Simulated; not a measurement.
# Run report: Si12HO24, single-point calculation (part 1 of 2)

- system: Si12HO24 (defect cell, 37 atoms in the cell)
- method: DFT, PBE, plane waves, PAW, spin-polarised

The structure derives from a Materials Project entry.

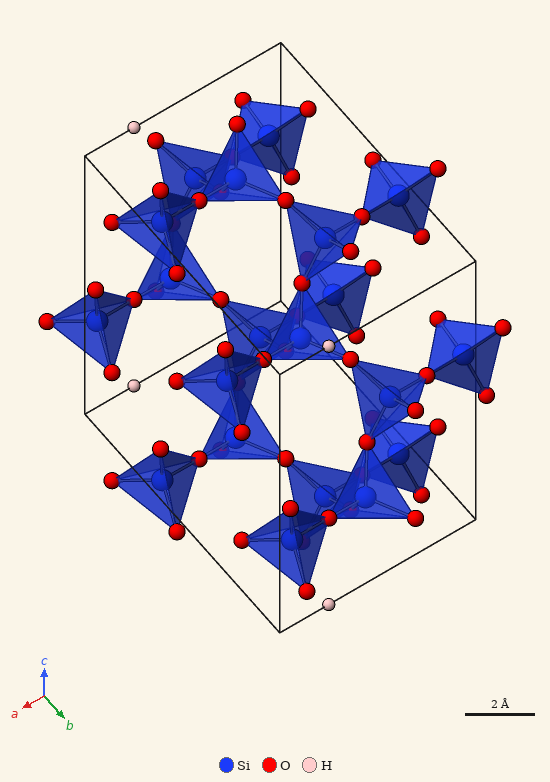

Fig. 1: The structure (polyhedral view of the cell of the calculation, seen at an oblique angle; polyhedra are completed across the faces of the cell). An atom can appear more than once, as a periodic image.

## The input
```yaml
crystal:
  lattice:
    - [0.0, 0.0, -8.6285748515]
    - [7.6489543704, -4.4161258648, 0.0]
    - [-7.6489543704, -4.4161258647, 0.0]
  atoms:
    - { symbol: Si, position: [0.0628265564, 0.3331640616, 0.3331934143] }
    - { symbol: Si, position: [0.0628266278, 0.6668061398, 0.9999699607] }
    - { symbol: Si, position: [0.0628265041, 2.98828e-05, 0.6668367715] }
    - { symbol: Si, position: [0.4371733768, 0.3331939644, 0.333163995] }
    - { symbol: Si, position: [0.437173407, 0.6668363632, 1.0000295298] }
    - { symbol: Si, position: [0.4371735794, -3.00579e-05, 0.6668064722] }
    - { symbol: Si, position: [0.9372334634, -5.64609e-05, 0.3336107815], spin: 0.077 }
    - { symbol: Si, position: [0.9372336928, 0.3336672146, 1.0000567476] }
    - { symbol: Si, position: [0.9372332043, 0.6663894142, 0.6663328285] }
    - { symbol: Si, position: [0.5627661628, 5.66443e-05, 0.3336673246], spin: 0.077 }
    - { symbol: Si, position: [0.5627668583, 0.333610742, 0.9999436071], spin: 0.077 }
    - { symbol: Si, position: [0.5627665232, 0.6663329142, 0.6663893209] }
    - { symbol: O, position: [1.0000222763, 0.3883631369, 0.1941580553] }
    - { symbol: O, position: [1.0001499406, 0.7213156964, 0.8604369924], spin: 0.077 }
    - { symbol: O, position: [1.0001647116, 0.0550689907, 0.5276880152] }
    - { symbol: O, position: [0.4999775098, 0.1941585605, 0.388363343] }
    - { symbol: O, position: [0.4998353919, 0.5276877649, 0.0550686294] }
    - { symbol: O, position: [0.4998500413, 0.8604369348, 0.721315697], spin: 0.077 }
    - { symbol: O, position: [0.4998352733, 0.527381481, 0.4723126547] }
    - { symbol: O, position: [0.499849632, 0.860878906, 0.139562701], spin: 0.077 }
    - { symbol: O, position: [0.4999779917, 0.194204642, 0.8058417668] }
    - { symbol: O, position: [0.0001501669, 0.1391213615, 0.2786838829], spin: 0.077 }
    - { symbol: O, position: [0.0001648692, 0.4726184685, 0.9449312481] }
    - { symbol: O, position: [2.204e-05, 0.8057952551, 0.611637375] }
    - { symbol: O, position: [0.4998350717, 0.9449312111, 0.4726188966] }
    - { symbol: O, position: [0.4998499778, 0.2786844046, 0.1391215658], spin: 0.077 }
    - { symbol: O, position: [0.4999777473, 0.6116372978, 0.8057950506] }
    - { symbol: O, position: [0.2500000444, 0.3331247571, 0.3331243398] }
    - { symbol: O, position: [0.2500001132, 0.6668755419, 0.9999996434] }
    - { symbol: O, position: [0.2500001452, -1.514e-07, 0.6668760042] }
    - { symbol: O, position: [0.7499997524, 8.01e-08, 0.3345042669], spin: 0.077 }
    - { symbol: O, position: [0.7500004592, 0.3345042079, 1.000000242], spin: 0.077 }
    - { symbol: O, position: [0.7499998174, 0.6654959747, 0.6654958787], spin: 0.077 }
    - { symbol: O, position: [0.0001645611, 0.4723127135, 0.5273811286] }
    - { symbol: O, position: [2.23141e-05, 0.8058415387, 0.1942048886] }
    - { symbol: O, position: [0.0001501438, 0.1395629736, 0.8608793489], spin: 0.077 }
    - { symbol: H, position: [0.7500000516, -2.5703e-06, -2.3685e-06], spin: 0.077 }
  host:
    lattice:
      - [5.0993029136, 0.0, 0.0]
      - [-2.5496514568, 4.4161258648, 0.0]
      - [0.0, 0.0, 8.6285748515]
    atoms:
      - { symbol: Si, position: [0.6666666667, 0.3333333333, 0.9372042407] }
      - { symbol: Si, position: [0.6666666667, 0.3333333333, 0.5627957593] }
      - { symbol: Si, position: [0.3333333333, 0.6666666667, 0.0627957593] }
      - { symbol: Si, position: [0.3333333333, 0.6666666667, 0.4372042407] }
      - { symbol: O, position: [0.0, 0.4173773575, 0.0] }
      - { symbol: O, position: [0.4173773575, 0.4173773575, 0.5] }
      - { symbol: O, position: [0.5826226425, 0.0, 0.5] }
      - { symbol: O, position: [0.5826226425, 0.5826226425, 0.0] }
      - { symbol: O, position: [0.0, 0.5826226425, 0.5] }
      - { symbol: O, position: [0.6666666667, 0.3333333333, 0.75] }
      - { symbol: O, position: [0.3333333333, 0.6666666667, 0.25] }
      - { symbol: O, position: [0.4173773575, 0.0, 0.0] }
basis:
  ecutwfc: 420
  xc_grid: 1
kpoints:
  mp_grid: { grid: [2, 2, 2], shift: [0.0, 0.0, 0.0] }
hamiltonian:
  xc: pbe
scf:
  occupations: { method: gaussian, width: 0.01 }
output:
  forces: true
  eigenvalues: true
magnetization:
  spin_polarized: true
```

Hardware: 4 threads of Arm Neoverse V2, 24 GiB of memory available, shared host.

Launched with:
```bash
dft run input.yaml --threads 4 --pin off --max-ram 10240MiB --backend cpu --events-out ev --progress --plain --runs-dir out
```

## The program's output
```
Engine: dft, aarch64-unknown-linux-gnu
Pseudopotentials: kind: paw
Pseudopotential: Si, paw, valence charge 4, recommended cutoff 420 eV (normal), Si.paw
Pseudopotential: O, paw, valence charge 6, recommended cutoff 420 eV (normal), O.paw
Pseudopotential: H, paw, valence charge 1, recommended cutoff 420 eV (normal), H.paw
Functional definition: PBE
  parameter kappa = 0.804
  parameter beta = 0.06672455060314922
  exchange = pbe_x(kappa = kappa, mu = beta*pi^2/3)
  correlation = pbe_c(beta = beta)
Crystal: 37 atoms, lattice volume = 582.925 Å³
Basis set: ecut = 420 eV, 11447 PW (Γ)
Bands: 135, of which v1, the nominal top of the filled ones, is band 97 counted from 1 (96 counted from 0)
Symmetry: 1 space group operations
Space group: P1 (ITA 1), of the structure as read, at distance tolerance 8.4e-5 Å
Magnetic group: BNS 1.1 (UNI 1), of the structure as read, at distance tolerance 8.4e-5 Å
k-points: 8
Non-local potential: Si, projectors of the file, l = 0: 2, l = 1: 2, l = 2: 2
Non-local potential: O, projectors of the file, l = 0: 2, l = 1: 2, l = 2: 1
Non-local potential: H, projectors of the file, l = 0: 2, l = 1: 1
PAW form: soft (Blöchl's): semilocal exchange-correlation on the pseudo side does not see the compensation charge
PAW one-centre angular grid: Si, 110 points (default); XC on 64 Gauss nodes
PAW one-centre angular grid: O, 110 points (default); XC on 64 Gauss nodes
PAW one-centre angular grid: H, 110 points (default); XC on 64 Gauss nodes
Starting moments: Σ|m| = 1.001 μB on 13 of 37 sites
Initial wavefunctions: pseudopotential atomic-orbital guess
Functional: x = pbe(κ = 0.804, μ = 0.2195149727645171), c = pbe(β = 0.06672455060314922)
SCF iter   1: F=—  HF=-21323.189459 eV  |F-HF|=—  |Δ(HF+E_count)|=         —  Δρ=6.02e-2 (↑5.77e-2 ↓6.02e-2)  dr2=7.34e1  dr2_m=4.45e-1  M=1.000 μB ∫|m|=1.083 μB  β_m=0.30  ethr=3.10e-3  ⟨swp⟩=6.0  Hψ=9404  notcnv=0  defer=214
preconditioner: auto → Resta (q_TF=auto, 2.269 Å⁻¹)  ε∞=2.4  [insulator: Δε(μ)=0.252 eV  Ē_g=17.787 eV  σ=0.010 eV  W_gap=1.00  n_scr=108 (ndim 8)  ℏωp=21.4 eV  f_vac=0.166  D(μ)=0.00/eV (n_scr^D=0)  ε∞_Penn≈2.4]
spin=Collinear: Resta preconditioning applied to the charge; magnetization (m = ρ↑ − ρ↓) channel mixes plain (no charge-response kernel on spin).
SCF iter   2: F=—  HF=-21305.156047 eV  |F-HF|=—  |Δ(HF+E_count)|=    1.80e1  Δρ=2.64e-2 (↑2.55e-2 ↓2.64e-2)  dr2=1.41e1  dr2_m=2.43e-1  M=1.000 μB ∫|m|=1.069 μB  β_m=0.30  ethr=3.10e-3  ⟨swp⟩=3.0  Hψ=4202  notcnv=0  defer=521
SCF iter   3: F=—  HF=-21302.319739 eV  |F-HF|=—  |Δ(HF+E_count)|=    2.84e0  Δρ=1.51e-2 (↑1.51e-2 ↓1.43e-2)  dr2=1.99e0  dr2_m=1.29e-1  M=1.000 μB ∫|m|=1.063 μB  β_m=0.30  ethr=3.10e-3  ⟨swp⟩=2.5  Hψ=3601  notcnv=0  defer=519
SCF iter   4: F=—  HF=-21302.367988 eV  |F-HF|=—  |Δ(HF+E_count)|=   4.82e-2  Δρ=3.77e-3 (↑3.77e-3 ↓3.71e-3)  dr2=5.36e-2  dr2_m=6.63e-2  M=1.000 μB ∫|m|=1.052 μB  β_m=0.30  ethr=1.03e-3  ⟨swp⟩=3.1  Hψ=3206  notcnv=0  defer=516
SCF iter   5: F=—  HF=-21302.452880 eV  |F-HF|=—  |Δ(HF+E_count)|=   8.49e-2  Δρ=2.88e-3 (↑2.88e-3 ↓2.72e-3)  dr2=2.15e-2  dr2_m=3.57e-2  M=1.000 μB ∫|m|=1.040 μB  β_m=0.30  ethr=2.78e-5  ⟨swp⟩=3.5  Hψ=2946  notcnv=0  defer=516
SCF iter   6: F=—  HF=-21302.512181 eV  |F-HF|=—  |Δ(HF+E_count)|=   5.93e-2  Δρ=1.95e-3 (↑1.95e-3 ↓1.87e-3)  dr2=8.44e-4  dr2_m=1.91e-2  M=1.000 μB ∫|m|=1.033 μB  β_m=0.30  ethr=1.11e-5  ⟨swp⟩=3.5  Hψ=3048  notcnv=0  defer=516
SCF iter   7: F=—  HF=-21302.540257 eV  |F-HF|=—  |Δ(HF+E_count)|=   2.81e-2  Δρ=1.44e-3 (↑1.44e-3 ↓1.36e-3)  dr2=2.83e-4  dr2_m=1.04e-2  M=1.000 μB ∫|m|=1.029 μB  β_m=0.30  ethr=4.37e-7  ⟨swp⟩=3.6  Hψ=2935  notcnv=0  defer=516
Mixer restart at iter 7: flushing history
spin-set hold released at iteration 7 (site moments contracting): the magnetisation degrees of freedom join the quasi-Newton model from the next iteration; the mixer history was flushed
SCF iter   8: F=—  HF=-21302.558091 eV  |F-HF|=—  |Δ(HF+E_count)|=   1.78e-2  Δρ=1.09e-3 (↑1.09e-3 ↓9.84e-4)  dr2=2.09e-4  dr2_m=5.67e-3  M=1.000 μB ∫|m|=1.026 μB  β_m=0.65  ethr=1.47e-7  ⟨swp⟩=3.5  Hψ=2889  notcnv=0  defer=516
SCF iter   9: F=—  HF=-21302.591368 eV  |F-HF|=—  |Δ(HF+E_count)|=   3.33e-2  Δρ=8.84e-5 (↑8.84e-5 ↓4.69e-5)  dr2=7.19e-5  dr2_m=1.25e-5  M=1.000 μB ∫|m|=1.019 μB  β_m=0.82  ethr=1.08e-7  ⟨swp⟩=5.2  Hψ=4342  notcnv=0  defer=516
SCF iter  10: F=—  HF=-21302.591575 eV  |F-HF|=—  |Δ(HF+E_count)|=   2.07e-4  Δρ=2.39e-5 (↑1.83e-5 ↓2.39e-5)  dr2=9.02e-6  dr2_m=4.47e-7  M=1.000 μB ∫|m|=1.018 μB  β_m=0.91  ethr=3.73e-8  ⟨swp⟩=2.5  Hψ=3514  notcnv=0  defer=516
SCF iter  11: F=—  HF=-21302.591672 eV  |F-HF|=—  |Δ(HF+E_count)|=   9.71e-5  Δρ=2.06e-5 (↑1.94e-5 ↓2.06e-5)  dr2=6.77e-6  dr2_m=8.06e-8  M=1.000 μB ∫|m|=1.018 μB  β_m=0.72  ethr=4.67e-9  ⟨swp⟩=2.5  Hψ=3642  notcnv=0  defer=516
SCF iter  12: F=—  HF=-21302.591685 eV  |F-HF|=—  |Δ(HF+E_count)|=   1.27e-5  Δρ=5.60e-6 (↑3.30e-6 ↓5.60e-6)  dr2=2.92e-7  dr2_m=4.35e-8  M=1.000 μB ∫|m|=1.018 μB  β_m=0.86  ethr=3.51e-9  ⟨swp⟩=2.5  Hψ=3234  notcnv=0  defer=516
SCF iter  13: F=—  HF=-21302.591696 eV  |F-HF|=—  |Δ(HF+E_count)|=   1.09e-5  Δρ=1.53e-6 (↑1.25e-6 ↓1.53e-6)  dr2=3.09e-8  dr2_m=4.92e-9  M=1.000 μB ∫|m|=1.018 μB  β_m=0.93  ethr=5.18e-11  ⟨swp⟩=18.4  Hψ=15704  notcnv=0
iter 14 met the thresholds in force, and the SCF goes on: an eigenvalue changes by 1.28 meV, over its tolerance of 0.50 meV (output.eigenvalues, Limitations)
SCF iter  14: F=-21302.591697 eV  HF=-21302.591697 eV  |F-HF|=9.08e-9  |Δ(HF+E_count)|=   8.03e-7  Δρ=1.21e-6 (↑1.13e-6 ↓1.21e-6)  dr2=2.23e-8  dr2_m=3.84e-10  M=1.000 μB ∫|m|=1.018 μB  β_m=0.74  ethr=1.60e-11  ⟨swp⟩=6.6  Hψ=7928  notcnv=0
SCF iter  15: F=-21302.591697 eV  HF=-21302.591697 eV  |F-HF|=7.99e-9  |Δ(HF+E_count)|=   2.29e-8  Δρ=2.44e-7 (↑2.44e-7 ↓1.94e-7)  dr2=6.47e-10  dr2_m=1.47e-10  M=1.000 μB ∫|m|=1.018 μB  ethr=1.15e-11  ⟨swp⟩=2.1  Hψ=6133  notcnv=0
SCF 1 converged in 15 iterations: F = -21302.591697 eV  dr2 = 6.47e-10
  greatest PAW one-centre occupation: 0.860 electrons in one spin orbital (limit 2), on the O atom at site 17 (counted from 0), in its partial waves of l = 0
```

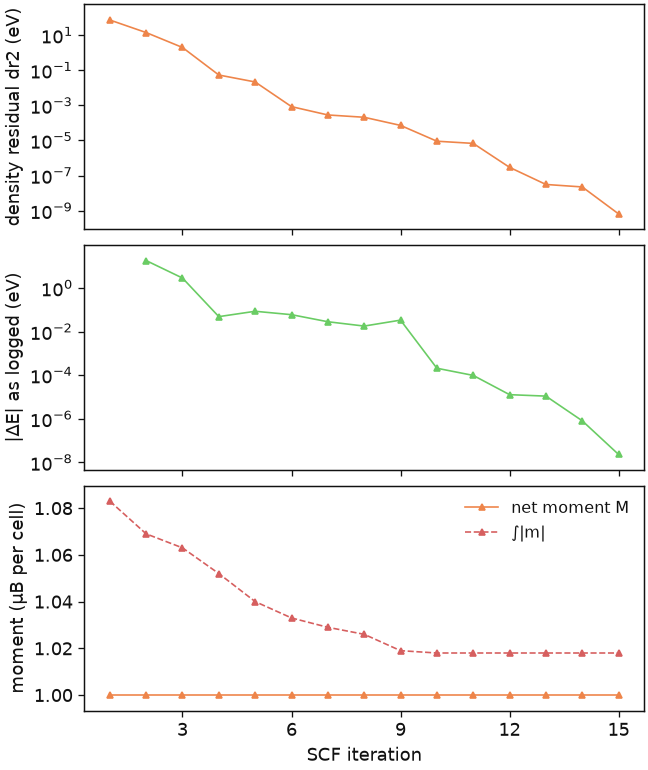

Fig. 2: Convergence of the self-consistent field: density residual dr2, size of the energy change and magnetic moment against the SCF iteration. The residual falls at every step. The net moment stays at 1.0 μB per cell.

```
SCF converged after 15 iterations
an eigenvalue changed by more than its tolerance at an iteration that met the thresholds in force, so the SCF went on 1 time: the last check found none over its tolerance
Magnetization: 1.0000 μB (97.0000 up, 96.0000 down)
Absolute magnetization: 1.0180 μB (∫|ρ↑−ρ↓|, with the PAW one-centre terms)
Spin contamination: 0.0006 ħ² per cell (⟨S²⟩ above its minimum at these occupations)
Per-site moments (μB) at R_I (Å): [(4.0326885795252225e-5, 0.666204222088178), (4.0339769103356476e-5, 0.6662042131974599), (4.034202626269178e-5, 0.6662047671982027), (4.032834693215553e-5, 0.6662036684281479), (4.0343219676167824e-5, 0.6662035308535967), (4.034091935764086e-5, 0.6662040310811821), (-4.107490203976872e-5, 0.666426016238579), (-4.11500655930163e-5, 0.6664243175617677), (-4.11933805722908e-5, 0.6664248622942917), (-4.106120705195979e-5, 0.666425584329286), (-4.107608778706373e-5, 0.6664256232997461), (-4.1189538980328936e-5, 0.6664245322975647), (0.0004178715073170116, 0.6699429098492486), (0.004010503138230786, 0.6697726008096117), (0.00015421773734583085, 0.6696743830326589), (0.0004176924835358108, 0.6699449221533099), (0.00015422150638184852, 0.6696743037074393), (0.0040104619891043955, 0.6697716454309871), (0.0001544047238066097, 0.6696726936302885), (0.004011287329931623, 0.6697722678998808), (0.0004174021352943161, 0.6699451583718247), (0.0040092601396306705, 0.6697728482284012), (0.00015435617437896233, 0.6696726725376809), (0.0004171971338248702, 0.6699435587640868), (0.00015416700119205769, 0.6696734571305014), (0.004009222270296785, 0.6697721795912244), (0.00041719285958660165, 0.6699435218685705), (0.00013660344403277404, 0.6662036684281479), (0.00013664032992234437, 0.6662035308535967), (0.00013664056696725675, 0.6662040310811821), (0.005821871978554502, 0.666425584329286), (0.005822001615963238, 0.6664243175617677), (0.005821769347919332, 0.6664245322975647), (0.00015440877332464125, 0.6696731276681266), (0.00041739069648152134, 0.6699453603027982), (0.004011465021379238, 0.6697724457757602), (0.8600051822574166, 1.2186909774467456)]
Free energy (F): -21302.591697 eV
Harris-Foulkes:  -21302.591697 eV  (|F-HF|=7.99e-9)
Internal energy: -21302.591697 eV  (E = F + TS)
E sigma→0 (E₀):  -21302.591697 eV
Fermi energy:    3.196905 eV
--- Per-component energies (eV) ---
  E_band       = -1229.743712
  E_kinetic    = 4831.150940
  E_local      = -14842.208494  (includes V_loc(G=0)·N_el)
  E_nonlocal   = 1439.287813
  E_hartree    = 5555.080033
  E_xc         = -2453.806184
  E_vxc        = -2848.445459  (∫ρ·V_xc dr)
  E_paw        = -9975.394049  (= ΣΔE_a)
  E_vpaw       = -919.750391  (= ΣTr[D̂ρ^β])
  E_aug_tail   = 0.061643  (compensation charges beyond the density's cutoff)
  E_ewald      = -5856.763400
  E_smearing   = -0.000000  (= −TS)
  E_closure    = 0.000000  (closes the sum)
  Σ components = -21302.591697   (vs F -21302.591697, Δ=0.00e0)
```

The run behind this (37 atoms in its input) took 46 s on 4 threads of Arm Neoverse V2. The machine was shared with other jobs. The program was a development build.
